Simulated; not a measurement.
# Energies of collinear orders in BaFeO₃

BaFeO₃ in the cubic space group Pm3̄m, a = 3.952 Å. Several collinear patterns were run to self-consistency, and a Heisenberg model was made from the exchange couplings of one of them. Level: PBEsol+U, with U = 4.5 eV on Fe d.

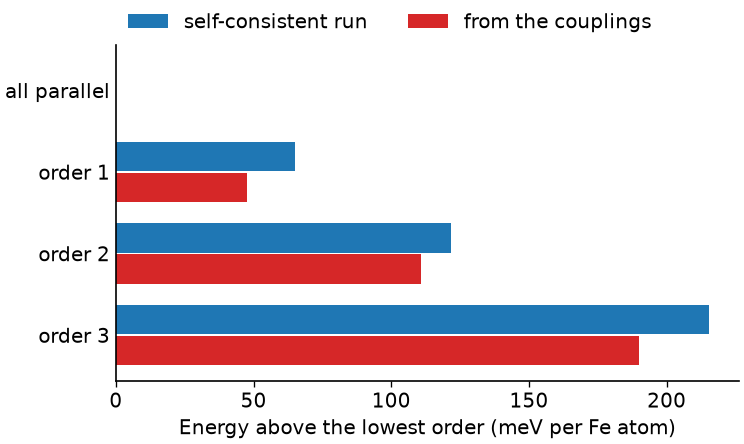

The table tells how many Fe neighbours at a given distance are antiparallel, for the strongest couplings that tell these orders apart (J in meV). Turning one neighbour from parallel to antiparallel adds 2J to the energy per atom. Other couplings, not listed, change the energies by up to 12.9 meV.

| order | of 6 at 3.95 Å (J = 16.9) | of 12 at 5.59 Å (J = −0.99) | self-consistent (meV) | from couplings (meV) |
| --- | --- | --- | --- | --- |
| all parallel | 0 | 0 | 0.00 | 0.00 |
| order 1 | 2 | 8 | 65.2 | 47.5 |
| order 2 | 4 | 8 | 121.9 | 110.9 |
| order 3 | 6 | 0 | 215.5 | 190.1 |

Of the four collinear orders, the one with all moments parallel is lowest. Order 3 costs the most, 215.5 meV. Other patterns weren't tried. The couplings, taken from small rotations in the lowest state, give these energies only roughly: they are off by up to 25.4 meV. The real crystal takes a spiral order below about 111 K (arXiv:1409.5538), which collinear runs can't give. The cell is a computed one from the Materials Project, not a measured one.

Run times and hardware (PBEsol+U, spin-polarised, BaFeO3, cutoff 420 eV), all on 4 threads of Arm Neoverse V1, shared host:

| run | atoms | k-mesh | wall time |
| --- | --- | --- | --- |
| SCF | 5 | 8×8×8 | 5 s |
| SCF | 10 | 4×8×8 | 4.8 s |
| SCF | 10 | 8×8×4 | 11 s |
| SCF | 10 | 8×4×8 | 13 s |
| SCF, exchange couplings and bands, from a saved state | 5 | 8×8×8 | 64 s |

Each time is that of one step. Some steps read the files of earlier runs, which need not all be listed here.
